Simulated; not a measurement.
# AlSiH (triplet): inputs that go wrong

3 inputs are run for AlSiH (triplet) as typed; the log has to tell whether the result can be used and what must change.

Program: an electronic-structure code, Gaussian basis. Level of theory: the settings change from run to run. These are calculated values, not measurements.

14 further runs of the same task are left out: 7 that didn't finish, 7 set aside as unsound or not needed. Runs told in other sessions of the task aren't counted.

## 1. The geometry

The geometry is a PBE0/def2-TZVP stationary point (not a proven minimum) of the parent state, kept for this charge and spin.

3 atoms, charge 0, spin multiplicity 3.

Atoms are counted from 1 here; the program's logs count them from 0.

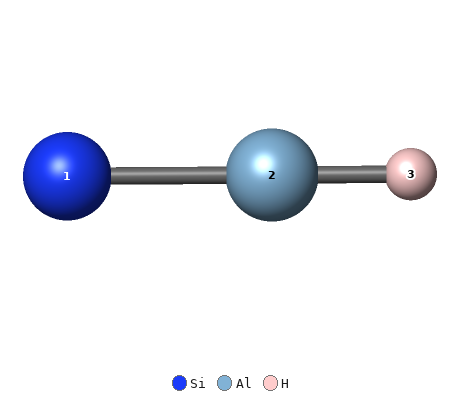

The geometry (silicon blue, aluminium light blue, hydrogen pink); atoms are numbered from 1 in the order of the file.

## 2. Attempt 1

in.yaml

```yaml
crystal:
  periodic: [false, false, false]
  atoms:
    - {symbol: Si, position_ang: [0.000000, 0.000000, 2.100805]}
    - {symbol: Al, position_ang: [0.000000, 0.000000, -0.252999]}
    - {symbol: H, position_ang: [0.000000, 0.000000, -1.847805]}
basis:
  gaussian: {orbitals: 6-31G}
magnetization: {spin_polarized: false, initial_magnetization: 2}
correlation: {method: ccsdtqp, electrons: all}
```

The run is started by

```bash
> dft run in.yaml --threads 1 --pin off --events-out ev --progress --plain --max-ram 2393MiB
```

The log of the run:

```text
Error: YAML parse error: error: line 10 column 23: unknown variant `ccsdtqp`, expected one of mp2, rpa, ccsd, ccsd_t, bccd, bccd_t, ccsdt, ccsdt_q, ccsdt_q_b, ccsdtq, fci, sc_nevpt2, fic_nevpt4_sd, fic_mrcisd_q, fic_mrcisd_q_relaxed
  --> <input>:10:23
   |
 8 |   gaussian: {orbitals: 6-31G}
 9 | magnetization: {spin_polarized: false, initial_magnetization: 2}
10 | correlation: {method: ccsdtqp, electrons: all}
   |                       ^ unknown variant `ccsdtqp`, expected one of mp2, rpa, ccsd, ccsd_t, bccd, bccd_t, ccsdt, ccsdt_q, ccsdt_q_b, ccsdtq, fci, sc_nevpt2, fic_nevpt4_sd, fic_mrcisd_q, fic_mrcisd_q_relaxed
```

Run time: 0.03 s. Hardware: 1 thread of INTEL XEON PLATINUM 8581C at 2.10GHz, shared host.

Diagnosis: The run was refused. The method's name isn't one that the program knows. To mend it, name one from the list in the message.

## 3. Attempt 2

in.yaml

```yaml
crystal:
  periodic: [false, false, false]
  atoms:
    - {symbol: Si, position_ang: [0.000000, 0.000000, 2.100805]}
    - {symbol: Al, position_ang: [0.000000, 0.000000, -0.252999]}
    - {symbol: H, position_ang: [0.000000, 0.000000, -1.847805]}
basis:
  gaussian: {orbitals: 6-31G}
magnetization: {spin_polarized: false, initial_magnetization: 6}
correlation: {method: bccd_t, electrons: valence}
output: {forces: true}
```

Same command.

The log of the run, shortened:

```text
Functional definition: HF
  name "HF"
  cite "Fock, Z. Phys. 61, 126 (1930) doi:10.1007/BF01340294"
  parent pbe
[...]
310 factors; integrals over basis functions are off by at most 1.4e-4 eV
[...]
mean field -14449.67591335 eV, -531.0157954736 hartree, gradient 3.9e-6 eV, S^2 12.000000; 17 other end points of the search recorded, 0 dependent functions left out
[...]
determinant -14449.67591335 eV, -531.0157954736 hartree, with singles and doubles -14450.88569944 eV, -531.0602542924 hartree
determinant -14449.67331503 eV, -531.0156999869 hartree, with singles and doubles -14450.90224867 eV, -531.0608624654 hartree
determinant -14449.46341834 eV, -531.0079864260 hartree, with singles and doubles -14450.66443618 eV, -531.0521230174 hartree
determinant -14447.12533791 eV, -530.9220635549 hartree, with singles and doubles -14448.84816265 eV, -530.9853761963 hartree
[...]
10 core orbitals not correlated: weight in the atoms' cores, before any rotation towards them, 1.000 or more for the frozen orbitals, at most 0.000 for the correlated occupied ones
reference -14449.67331503 eV, -531.0156999869 hartree; 7, 1 occupied and 11, 17 virtual orbitals, 310 factors
second order -0.78694559 eV of doubles, -0.00987887 eV of singles
cycle   1  -1.23584414 eV  change   -4.4e-3 eV  update   2.0e-2
[...]
cycle  13  -1.22828419 eV  change   -3.7e-7 eV  update   7.3e-7
perturbative correction -0.04231452 eV, -0.0015550299 hartree
[...]
Total energy: -14450.94391374 eV, -531.0623936283 hartree
Atom 0 at     0.000000     0.000000     2.100805 Å, force     0.000000     0.000000     2.397592 eV/Å
Atom 1 at     0.000000     0.000000    -0.252999 Å, force     0.000000    -0.000000     3.240305 eV/Å
Atom 2 at     0.000000     0.000000    -1.847805 Å, force    -0.000000     0.000000    -5.637897 eV/Å
Dipole moment:    -0.000000     0.000000    -0.373263 e Å
```

Run time: 2.3 s. Hardware: 1 thread of INTEL XEON PLATINUM 8581C at 2.10GHz, shared host.

**Diagnosis.** The run converged, which proves nothing about the input. Far too many unpaired electrons are asked for. Its energy belongs to the state of multiplicity 7, not to the triplet that was meant. Cure: set initial_magnetization to that of the wanted state.

## 4. Attempt 3

in.yaml

```yaml
crystal:
  periodic: [false, false, false]
  atoms:
    - {symbol: Si, position_ang: [0.000000, 0.000000, 2.100805]}
    - {symbol: Al, position_ang: [0.000000, 0.000000, -0.252999]}
    - {symbol: H, position_ang: [0.000000, 0.000000, -1.847805]}
basis:
  gaussian: {orbitals: "6-31G*"}
magnetization: {spin_polarized: false, initial_magnetization: 10}
correlation: {method: bccd_t, electrons: outside_noble_gas, diis_vectors: 12}
```

The command is unchanged.

The log of the run, shortened:

```text
Functional definition: HF
  name "HF"
  cite "Fock, Z. Phys. 61, 126 (1930) doi:10.1007/BF01340294"
  parent pbe
[...]
362 factors; integrals over basis functions are off by at most 1.2e-3 eV
[...]
mean field -14365.72471604 eV, -527.9306458767 hartree, gradient 4.4e-6 eV, S^2 30.000000; 15 other end points of the search recorded, 0 dependent functions left out
[...]
determinant -14365.72471604 eV, -527.9306458767 hartree, with singles and doubles -14367.29668866 eV, -527.9884148049 hartree
determinant -14365.50462691 eV, -527.9225577500 hartree, with singles and doubles -14367.05504734 eV, -527.9795346500 hartree
determinant -14364.59989309 eV, -527.8893093957 hartree, with singles and doubles -14366.28244446 eV, -527.9511420177 hartree
determinant -14363.49387012 eV, -527.8486638010 hartree, with singles and doubles -14365.02669478 eV, -527.9049940684 hartree
determinant -14363.35621922 eV, -527.8436052238 hartree, with singles and doubles -14364.88947538 eV, -527.8999513485 hartree
determinant -14362.93028490 eV, -527.8279524262 hartree, with singles and doubles -14364.48005245 eV, -527.8849053331 hartree
determinant -14365.72471604 eV, -527.9306458767 hartree, with singles and doubles -14367.29743501 eV, -527.9884422325 hartree
determinant -14365.50462691 eV, -527.9225577500 hartree, with singles and doubles -14367.05790892 eV, -527.9796398112 hartree
[...]
reference -14365.72471604 eV, -527.9306458767 hartree; 19, 9 occupied and 21, 31 virtual orbitals, 362 factors
second order -1.21695565 eV of doubles, -0.01037711 eV of singles
cycle   1  -1.57407745 eV  change   -1.4e-3 eV  update   7.7e-3
[...]
cycle   8  -1.57157876 eV  change    6.4e-6 eV  update   2.5e-5
perturbative correction -0.01892699 eV, -0.0006955542 hartree
Total energy: -14367.31522180 eV, -527.9890958852 hartree
```

Wall time 10 s (1 thread of INTEL XEON PLATINUM 8581C at 2.10GHz, shared host).

What is wrong: The run converged, which proves nothing about the input. Far too many unpaired electrons are asked for. Its energy belongs to the state of multiplicity 11, not to the triplet that was meant. Fix: set initial_magnetization to that of the wanted state.

## 5. How the runs ended

| attempt | level | ended | cause | time |
| --- | --- | --- | --- | --- |
| 1 | 'ccsdtqp'/6-31G | refused | the method's name isn't one that the program knows | 0.03 s |
| 2 | BCCD(T) on ROHF/6-31G | converged | far too many unpaired electrons are asked for | 2.3 s |
| 3 | BCCD(T) on ROHF/6-31G* | converged | far too many unpaired electrons are asked for | 10 s |

1 refused, 2 converged. The input that converges on a wrong geometry or spin is the dangerous one: no error points at it, so geometry and ⟨S²⟩ have to be checked.

Hardware used for the timed runs behind this: one thread of Intel Xeon Platinum 8581C. The machines were shared with other jobs. The program was a development build.
